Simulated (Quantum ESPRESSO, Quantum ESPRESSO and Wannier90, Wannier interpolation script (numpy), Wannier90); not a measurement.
# Spin Hall response of SiNi

How well does SiNi turn a charge current into a spin current?

Program: Quantum ESPRESSO and Wannier90. Level of theory: PBE, plane waves, spinors with spin–orbit coupling; Wannier interpolation. Results are calculated unless marked as measured.

### Step 1. The starting structure

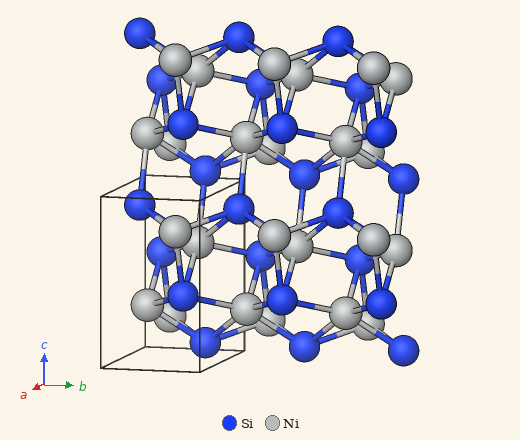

The cell as given, slightly off an axis (silicon blue, nickel light grey). 1×3×2 cells are drawn.

The cell is taken from the Crystallography Open Database. 

### Step 2. Self-consistent run

Without spin–orbit coupling the spin Hall conductivity of a non-magnetic crystal vanishes, so the run uses two-component states. It also sets the energy scale for the windows of the Wannier step.

scf.in reads:

```
&control
  calculation = 'scf', prefix = 'w', outdir = './tmp', pseudo_dir = './pseudo'
/
&system
  ibrav = 0, nat = 8, ntyp = 2
  ecutwfc = 74
  occupations = 'smearing', smearing = 'fd', degauss = 0.003675
  nbnd = 139
  noncolin = .true., lspinorb = .true.
/
&electrons
  conv_thr = 1e-09, mixing_beta = 0.4, mixing_mode = 'plain', electron_maxstep = 100
/
CELL_PARAMETERS angstrom
 5.17310000 0.00000000 0.00000000
 0.00000000 3.33810000 0.00000000
 0.00000000 0.00000000 5.60490000
ATOMIC_SPECIES
 Si 1.0 Si.upf
 Ni 1.0 Ni.upf
ATOMIC_POSITIONS crystal
 Si 0.32128000 0.75000000 0.08250000
 Si 0.17872000 0.25000000 0.58250000
 Si 0.82128000 0.75000000 0.41750000
 Si 0.67872000 0.25000000 0.91750000
 Ni 0.00779000 0.25000000 0.18752000
 Ni 0.49221000 0.75000000 0.68752000
 Ni 0.50779000 0.25000000 0.31248000
 Ni 0.99221000 0.75000000 0.81248000
K_POINTS automatic
 4 5 3 0 0 0
```

The run is started by

```bash
$ OMP_NUM_THREADS=1 mpirun -n 8 pw.x -nk 8 -in scf.in > scf.out
```

Log:

```text
[excerpt: banner, timings and solver notes left out]
Program PWSCF v.7.5 starts
     bravais-lattice index     =            0
     lattice parameter (alat)  =       9.7757  a.u.
     unit-cell volume          =     653.1526 (a.u.)^3
     number of atoms/cell      =            8
     number of atomic types    =            2
     number of electrons       =        88.00
     number of Kohn-Sham states=          139
     kinetic-energy cutoff     =      74.0000  Ry
     charge density cutoff     =     296.0000  Ry
     scf convergence threshold =      1.0E-09
     mixing beta               =       0.4000
     number of iterations used =            8  plain     mixing
     Exchange-correlation= PBE
                           (   1   4   3   4   0   0   0)
     Non magnetic calculation with spin-orbit
     celldm(1)=   9.775742  celldm(2)=   0.000000  celldm(3)=   0.000000
     celldm(4)=   0.000000  celldm(5)=   0.000000  celldm(6)=   0.000000
     crystal axes: (cart. coord. in units of alat)
               a(1) = (   1.000000   0.000000   0.000000 )
               a(2) = (   0.000000   0.645280   0.000000 )
               a(3) = (   0.000000   0.000000   1.083470 )
     reciprocal axes: (cart. coord. in units 2 pi/alat)
               b(1) = (  1.000000  0.000000  0.000000 )
               b(2) = (  0.000000  1.549714  0.000000 )
               b(3) = (  0.000000  0.000000  0.922960 )
     PseudoPot. # 1 for Si read from file:
     ./pseudo/Si.upf
     Pseudo is Norm-conserving + core correction, Zval =  4.0
     Generated using ONCVPSP code by D. R. Hamann
     PseudoPot. # 2 for Ni read from file:
     ./pseudo/Ni.upf
     Pseudo is Norm-conserving + core correction, Zval = 18.0
     Generated using ONCVPSP code by D. R. Hamann
     atomic species   valence    mass     pseudopotential
     Si                4.00     1.00000     Si( 1.00)
     Ni               18.00     1.00000     Ni( 1.00)
      8 Sym. Ops., with inversion, found ( 6 have fractional translation)
   Cartesian axes
     site n.     atom                  positions (alat units)
         1        Si     tau(   1) = (   0.3212800   0.4839603   0.0893863  )
         2        Si     tau(   2) = (   0.1787200   0.1613201   0.6311214  )
         3        Si     tau(   3) = (   0.8212800   0.4839603   0.4523488  )
         4        Si     tau(   4) = (   0.6787200   0.1613201   0.9940840  )
         5        Ni     tau(   5) = (   0.0077900   0.1613201   0.2031723  )
         6        Ni     tau(   6) = (   0.4922100   0.4839603   0.7449075  )
[... cut ...]
    25.1201  25.1201  25.1373  25.1373  25.8308  25.8308  25.8320  25.8320
    27.6322  27.6322  27.6400  27.6400  28.5161  28.5161  28.5249  28.5249
    29.6348  29.6371  29.6401
          k =-0.5000 0.6199 0.3077 (  6994 PWs)   bands (ev):
   -89.1130 -89.1130 -89.1130 -89.1130 -89.1117 -89.1117 -89.1117 -89.1117
   -50.9400 -50.9400 -50.9400 -50.9400 -50.9365 -50.9365 -50.9365 -50.9365
   -48.7665 -48.7665 -48.7664 -48.7664 -48.7602 -48.7602 -48.7602 -48.7602
   -48.7213 -48.7213 -48.7212 -48.7212 -48.7175 -48.7175 -48.7174 -48.7174
     5.3656   5.3656   5.3669   5.3669   6.7559   6.7559   6.7617   6.7617
     8.3253   8.3253   8.3291   8.3291   9.4237   9.4237   9.4245   9.4245
    10.9568  10.9568  10.9620  10.9620  11.3215  11.3215  11.3308  11.3308
    11.5076  11.5076  11.5315  11.5315  11.7009  11.7009  11.7043  11.7043
    12.1037  12.1037  12.1282  12.1282  12.2660  12.2660  12.2826  12.2826
    12.7152  12.7152  12.7221  12.7221  12.9110  12.9110  12.9419  12.9419
    13.1145  13.1145  13.1331  13.1331  13.4752  13.4752  13.4899  13.4899
    15.9348  15.9348  15.9363  15.9363  17.3855  17.3855  17.3869  17.3869
    18.1132  18.1132  18.1193  18.1193  19.6116  19.6116  19.6118  19.6118
    20.4987  20.4987  20.5047  20.5047  21.5105  21.5105  21.5222  21.5222
    21.8906  21.8906  21.9041  21.9041  23.2247  23.2247  23.2318  23.2318
    25.3028  25.3028  25.3101  25.3101  26.9221  26.9221  26.9351  26.9351
    28.6125  28.6125  28.6151  28.6151  29.4798  29.4798  29.4839  29.4839
    31.0178  31.0199  31.0271
     the Fermi energy is    14.9372 ev
!    total energy              =   -1376.17862318 Ry
     estimated scf accuracy    <          5.1E-10 Ry
     smearing contrib. (-TS)   =      -0.00121406 Ry
     internal energy E=F+TS    =   -1376.17740912 Ry
     The total energy is F=E-TS. E is the sum of the following terms:
     one-electron contribution =    -930.55934138 Ry
     hartree contribution      =     513.56567768 Ry
     xc contribution           =    -184.27904595 Ry
     ewald contribution        =    -774.90469947 Ry
     convergence has been achieved in  10 iterations
     XML data file, charge density, pseudopotentials, collected wavefunctions
     Called by init_run:
     Called by electrons:
     Called by c_bands:
     Called by *egterg:
     Called by h_psi:
                                        0.00s GPU  (     145 calls)
     General routines
     Parallel routines
=------------------------------------------------------------------------------=
   JOB DONE.
=------------------------------------------------------------------------------=
=------------------------------------------------------------------------------=
   JOB DONE.
=------------------------------------------------------------------------------=
```

Elapsed: 98 s, on 8 MPI ranks of AMD EPYC 7B13 (Zen 3), shared host.

Numbers from this step:

```
Fermi energy : 14.94 eV
```

The run, held to time reversal, converged; its Fermi energy lies at 14.94 eV on this program's zero.

### Step 3. Reference path

A path that lies mostly off the mesh serves as the test of the interpolation.

bands.in reads:

```
&control
  calculation = 'bands', prefix = 'w', outdir = './tmp', pseudo_dir = './pseudo', verbosity = 'low'
/
&system
  ibrav = 0, nat = 8, ntyp = 2
  ecutwfc = 74
  occupations = 'smearing', smearing = 'fd', degauss = 0.003675
  nbnd = 139
  noncolin = .true., lspinorb = .true.
/
&electrons
  conv_thr = 1e-09, mixing_beta = 0.4, mixing_mode = 'plain', electron_maxstep = 100, diago_full_acc = .true.
/
CELL_PARAMETERS angstrom
 5.17310000 0.00000000 0.00000000
 0.00000000 3.33810000 0.00000000
 0.00000000 0.00000000 5.60490000
ATOMIC_SPECIES
 Si 1.0 Si.upf
 Ni 1.0 Ni.upf
ATOMIC_POSITIONS crystal
 Si 0.32128000 0.75000000 0.08250000
 Si 0.17872000 0.25000000 0.58250000
 Si 0.82128000 0.75000000 0.41750000
 Si 0.67872000 0.25000000 0.91750000
 Ni 0.00779000 0.25000000 0.18752000
 Ni 0.49221000 0.75000000 0.68752000
 Ni 0.50779000 0.25000000 0.31248000
 Ni 0.99221000 0.75000000 0.81248000
K_POINTS crystal_b
6
 0.00000000 0.00000000 0.00000000 10
 0.50000000 0.00000000 0.00000000 10
 0.50000000 0.50000000 0.00000000 10
 0.00000000 0.50000000 0.00000000 10
 0.00000000 0.00000000 0.00000000 10
 0.00000000 0.00000000 0.50000000 10
```

The run is started by

```bash
$ OMP_NUM_THREADS=1 mpirun -n 8 pw.x -nk 8 -in bands.in > bands.out
```

Log:

```text
[excerpt: banner, timings and solver notes left out]
[banner, memory and clock lines left out]
     bravais-lattice index     =            0
     lattice parameter (alat)  =       9.7757  a.u.
     unit-cell volume          =     653.1526 (a.u.)^3
     number of atoms/cell      =            8
     number of atomic types    =            2
     number of electrons       =        88.00
     number of Kohn-Sham states=          139
     kinetic-energy cutoff     =      74.0000  Ry
     charge density cutoff     =     296.0000  Ry
     Exchange-correlation= PBE
[...]
15.9703  15.9703  15.9703  15.9703  18.1965  18.1965  18.1965  18.1965
    19.3478  19.3478  19.3478  19.3478  20.4398  20.4398  20.4398  20.4398
    20.6230  20.6230  20.6230  20.6230  22.0535  22.0535  22.0535  22.0535
    22.8918  22.8918  22.8918  22.8918  23.3540  23.3540  23.3540  23.3540
    25.4742  25.4742  25.4742  25.4742  26.4658  26.4658  26.4658  26.4658
    27.3456  27.3456  27.3456  27.3456  28.0820  28.0820  28.0820  28.0820
    28.6496  28.6496  28.6496
     XML data file, pseudopotentials, collected wavefunctions
                                        0.00s GPU  (     278 calls)
                                        0.00s GPU  (     278 calls)
```

Run time: 2.9 min. Hardware: 8 MPI ranks; 23 min of CPU time.

### Step 4. Non-self-consistent run

This interface needs every point of a uniform mesh, without symmetry, and many empty states for the outer window.

nscf.in reads:

```
&control
  calculation = 'nscf', prefix = 'w', outdir = './tmp', pseudo_dir = './pseudo', verbosity = 'low'
/
&system
  ibrav = 0, nat = 8, ntyp = 2
  ecutwfc = 74
  occupations = 'smearing', smearing = 'fd', degauss = 0.003675
  nbnd = 242
  noncolin = .true., lspinorb = .true.
  nosym = .true., noinv = .true.
/
&electrons
  conv_thr = 1e-09, mixing_beta = 0.4, mixing_mode = 'plain', electron_maxstep = 100, diago_full_acc = .true.
/
CELL_PARAMETERS angstrom
 5.17310000 0.00000000 0.00000000
 0.00000000 3.33810000 0.00000000
 0.00000000 0.00000000 5.60490000
ATOMIC_SPECIES
 Si 1.0 Si.upf
 Ni 1.0 Ni.upf
ATOMIC_POSITIONS crystal
 Si 0.32128000 0.75000000 0.08250000
 Si 0.17872000 0.25000000 0.58250000
 Si 0.82128000 0.75000000 0.41750000
 Si 0.67872000 0.25000000 0.91750000
 Ni 0.00779000 0.25000000 0.18752000
 Ni 0.49221000 0.75000000 0.68752000
 Ni 0.50779000 0.25000000 0.31248000
 Ni 0.99221000 0.75000000 0.81248000
K_POINTS crystal
36
 0.0000000000 0.0000000000 0.0000000000 0.02777778
 0.0000000000 0.0000000000 0.3333333333 0.02777778
 0.0000000000 0.0000000000 0.6666666667 0.02777778
 ... (the rest of the uniform mesh)
```

The run is started by

```bash
$ OMP_NUM_THREADS=1 mpirun -n 8 pw.x -nk 8 -in nscf.in > nscf.out
```

Log:

```text
[excerpt: banner, timings and solver notes left out]
[banner, memory and clock lines left out]
     bravais-lattice index     =            0
     lattice parameter (alat)  =       9.7757  a.u.
     unit-cell volume          =     653.1526 (a.u.)^3
     number of atoms/cell      =            8
     number of atomic types    =            2
     number of electrons       =        88.00
     number of Kohn-Sham states=          242
     kinetic-energy cutoff     =      74.0000  Ry
     charge density cutoff     =     296.0000  Ry
[...]
46.2656  46.2656  46.5463  46.5463  47.2912  47.2912  48.1218  48.1218
    48.3029  48.3029  48.6113  48.6113  48.9410  48.9410  49.8152  49.8152
    50.1545  50.1545  51.1621  51.1621  51.6611  51.6611  52.2871  52.2871
    52.3296  52.3296  52.6357  52.6357  52.9520  52.9520  53.1556  53.1556
    53.4915  53.4915
     the Fermi energy is    14.8738 ev
     (compare with:    14.9372 eV, computed in scf)
     XML data file, pseudopotentials, collected wavefunctions
                                        0.00s GPU  (     194 calls)
                                        0.00s GPU  (     194 calls)
```

Wall time 4.1 min (8 MPI ranks); 33 min of CPU time.

### Step 5. The interface to Wannier90

Overlaps between neighbouring points give spreads and the position operator; the spin matrices serve the spin current.

pw2wan.in reads:

```
&inputpp
  outdir = './tmp', prefix = 'w', seedname = 'w'
  write_mmn = .true., write_amn = .true., write_spn = .true., spn_formatted = .true.
/
```

The run is started by

```bash
$ OMP_NUM_THREADS=1 mpirun -n 8 pw2wannier90.x -in pw2wan.in > pw2wannier90.out
```

Log:

```text
[excerpt: banner, timings and solver notes left out]
[banner, memory and clock lines left out]
     Reading nscf_save data
     ./tmp/w.save/
     IMPORTANT: XC functional enforced from input :
     Exchange-correlation= PBE
                           (   1   4   3   4   0   0   0)
     Any further DFT definition will be discarded
     Please, verify this is what you really want
     Reading collected, re-writing distributed wavefunctions
      Spin CASE ( non-collinear )
  Wannier mode is: standalone
  -----------------
  *** Reading nnkp
  -----------------
[...]
0.321280    0.483960    0.089386  1  1  1    1.000000
[... cut ...]
  *** Compute  A projections
  Number of local k points =       36
  AMN calculated
  ---------------
  *** Compute  M
  ---------------
  Number of local k points =       36
  MMN calculated
  ------------------
  *** Compute  Spin
  ------------------
  Number of local k points =       36
  SPIN calculated
  *** Orbital terms are not computed
  *** SHC terms are not computed
  ----------------
  *** Write bands
  ----------------
  *** Plot info is not printed
  *** Parity info is not printed
  ------------
  *** Stop pp
  ------------
     Internal routines:
     Internal routines:
```

Elapsed: 59 s, on 8 MPI ranks.

### Step 6. Wannier90

The subspace is chosen for smoothness across the zone with the frozen states kept; with no localisation steps the functions are the projections of the trial orbitals on that subspace.

w.win reads:

```
num_wann = 104
num_bands = 210
exclude_bands = 1-32
dis_win_max = 52.84
dis_froz_max = 16.94
dis_num_iter = 100
dis_conv_tol = 1e-7
dis_mix_ratio = 0.8
num_iter = 0
conv_tol = 1e-6
conv_window = 4
num_print_cycles = 50
guiding_centres = true
spinors = true
spn_formatted = true
write_u_matrices = true
begin projections
f=0.321280,0.750000,0.082500:s;p
f=0.178720,0.250000,0.582500:s;p
f=0.821280,0.750000,0.417500:s;p
f=0.678720,0.250000,0.917500:s;p
f=0.007790,0.250000,0.187520:s;p;d
f=0.492210,0.750000,0.687520:s;p;d
f=0.507790,0.250000,0.312480:s;p;d
f=0.992210,0.750000,0.812480:s;p;d
end projections
begin unit_cell_cart
ang
 5.17310000 0.00000000 0.00000000
 0.00000000 3.33810000 0.00000000
 0.00000000 0.00000000 5.60490000
end unit_cell_cart
begin atoms_frac
Si 0.32128000 0.75000000 0.08250000
Si 0.17872000 0.25000000 0.58250000
Si 0.82128000 0.75000000 0.41750000
Si 0.67872000 0.25000000 0.91750000
Ni 0.00779000 0.25000000 0.18752000
Ni 0.49221000 0.75000000 0.68752000
Ni 0.50779000 0.25000000 0.31248000
Ni 0.99221000 0.75000000 0.81248000
end atoms_frac
mp_grid = 3 4 3
begin kpoints
 0.0000000000 0.0000000000 0.0000000000
 0.0000000000 0.0000000000 0.3333333333
 0.0000000000 0.0000000000 0.6666666667
 ... (the rest of the uniform mesh)
end kpoints
```

The run is started by

```bash
$ OMP_NUM_THREADS=1 mpirun -n 8 wannier90.x w > wannier90.out
```

Log:

```text
[excerpt: banners, tables of k-points and intermediate centres left out]
                                    SYSTEM
                                    ------
                              Lattice Vectors (Ang)
                    a_1     5.173100   0.000000   0.000000
                    a_2     0.000000   3.338100   0.000000
                    a_3     0.000000   0.000000   5.604900
                   Unit Cell Volume:      96.78724  (Ang^3)
                        Reciprocal-Space Vectors (Ang^-1)
                    b_1     1.214588   0.000000   0.000000
                    b_2     0.000000   1.882264   0.000000
                    b_3     0.000000   0.000000   1.121016
 *----------------------------------------------------------------------------*
 |   Site       Fractional Coordinate          Cartesian Coordinate (Ang)     |
 +----------------------------------------------------------------------------+
 | si   1   0.32128   0.75000   0.08250   |    1.66201   2.50357   0.46240    |
 | si   2   0.17872   0.25000   0.58250   |    0.92454   0.83452   3.26485    |
 | si   3   0.82128   0.75000   0.41750   |    4.24856   2.50357   2.34005    |
 | si   4   0.67872   0.25000   0.91750   |    3.51109   0.83452   5.14250    |
 | ni   1   0.00779   0.25000   0.18752   |    0.04030   0.83452   1.05103    |
[... cut ...]
  WF centre and spread   86  (  2.627241,  0.834525,  1.748120 )     0.55551323
  WF centre and spread   87  (  5.130442,  2.503575,  4.530142 )     1.99671395
  WF centre and spread   88  (  5.130442,  2.503575,  4.530142 )     1.99671395
  WF centre and spread   89  (  4.996741,  2.503575,  4.445574 )     1.93058369
  WF centre and spread   90  (  4.996741,  2.503575,  4.445574 )     1.93058369
  WF centre and spread   91  (  5.201946,  2.503575,  4.475017 )     1.90299882
  WF centre and spread   92  (  5.201946,  2.503575,  4.475017 )     1.90299882
  WF centre and spread   93  (  5.098905,  2.503575,  4.538917 )     1.86734260
  WF centre and spread   94  (  5.098905,  2.503575,  4.538917 )     1.86734260
  WF centre and spread   95  (  5.134631,  2.503575,  4.549797 )     0.54894827
  WF centre and spread   96  (  5.134631,  2.503575,  4.549797 )     0.54894827
  WF centre and spread   97  (  5.125435,  2.503575,  4.545541 )     0.55271293
  WF centre and spread   98  (  5.125435,  2.503575,  4.545541 )     0.55271293
  WF centre and spread   99  (  5.135954,  2.503575,  4.548987 )     0.53434530
  WF centre and spread  100  (  5.135954,  2.503575,  4.548987 )     0.53434530
  WF centre and spread  101  (  5.131380,  2.503575,  4.552703 )     0.53673724
  WF centre and spread  102  (  5.131380,  2.503575,  4.552703 )     0.53673724
  WF centre and spread  103  (  5.132409,  2.503575,  4.550570 )     0.55551322
  WF centre and spread  104  (  5.132409,  2.503575,  4.550570 )     0.55551322
  Sum of centres and spreads (269.001200,173.581200,291.454800 )   125.59401877
         Spreads (Ang^2)       Omega I      =    67.642381247
        ================       Omega D      =     0.010960808
                               Omega OD     =    57.940677126
    Final Spread (Ang^2)       Omega Total  =   125.594019180
 Writing checkpoint file w.chk... done
 *---------------------------------------------------------------------------*
 |                               PLOTTING                                    |
 *---------------------------------------------------------------------------*
 *===========================================================================*
 *===========================================================================*
 All done: wannier90 exiting
```

Wannier90's subspace iteration was stopped at its cap, which is common practice; the check of the interpolation is the first test of the model.

Numbers from this step:

| Property | Result |
| --- | --- |
| gauge-invariant spread | 67.64 Å² |
| diagonal spread | 0.01096 Å² |
| off-diagonal spread | 57.94 Å² |
| total spread | 125.6 Å² |

(Continued in part 2 of 2.)

[Logs and program files are shortened in this print: banners, set-up blocks, solver, clock and traceback lines can be left out without a mark of their own.]

[Logs are printed without paths, hosts, clocks, repeated set-up lines and the standing remarks that a program may print on its own settings, such as how far it seeks lower states.]

[Hosts, paths, dates, database ids (printed as entryN), source tags and the programs' standing remarks are cut or masked in the printed files.]

[Where a cell is said to come from a database of computed structures, the database is the Materials Project.]

[Lattice constants of own cells that a recipe calls measured were typed without a cited source.]
